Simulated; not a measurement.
# How the lattice of Ag takes up heat

Silver (Ag) in the cubic space group Fm3̄m, with a = 4.054 Å. The phonons behind the curve were computed with PBEsol by density-functional perturbation theory on 4 × 4 × 4 wavevectors (a plane-wave cutoff of 420 eV and 24 × 24 × 24 k-points), at the computed lattice constants.

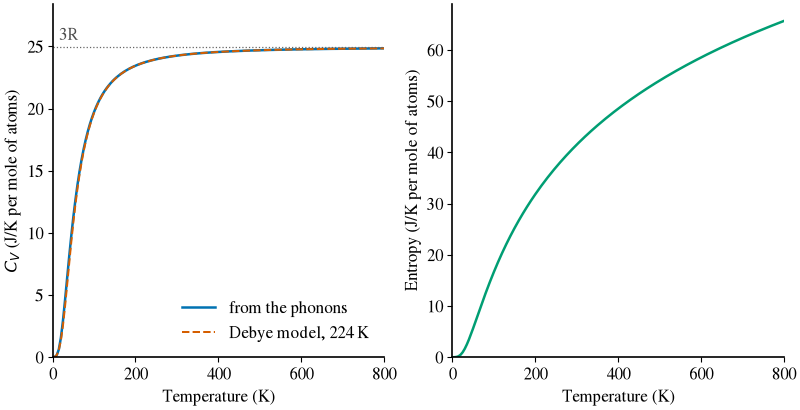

At 300 K the heat capacity is 24.3 J/K per mole of atoms, 97 % of the classical 3R = 24.9. Half of 3R is reached at 54 K and 90 % at 152 K. The highest phonon frequency is 179 cm⁻¹, which corresponds to 257 K: far below that temperature the stiffest modes are hardly excited. The dashed line is a Debye model with 224 K, taken from the second moment of the spectrum. It departs most near 35 K, where it is 0.6 J/K lower than the sum over the computed modes. The vibrational entropy at 300 K is 41.5 J/K per mole of atoms. The calculation is harmonic and at constant volume, so a measured heat capacity at constant pressure lies somewhat higher at high temperature.

Run time: 4.6 min on 4 threads of Intel Xeon Platinum 8488C (Sapphire Rapids), shared host (DFPT phonons, PBEsol, Ag, 1 atom, k-mesh 24×24×24, cutoff 420 eV, q-mesh 4×4×4).
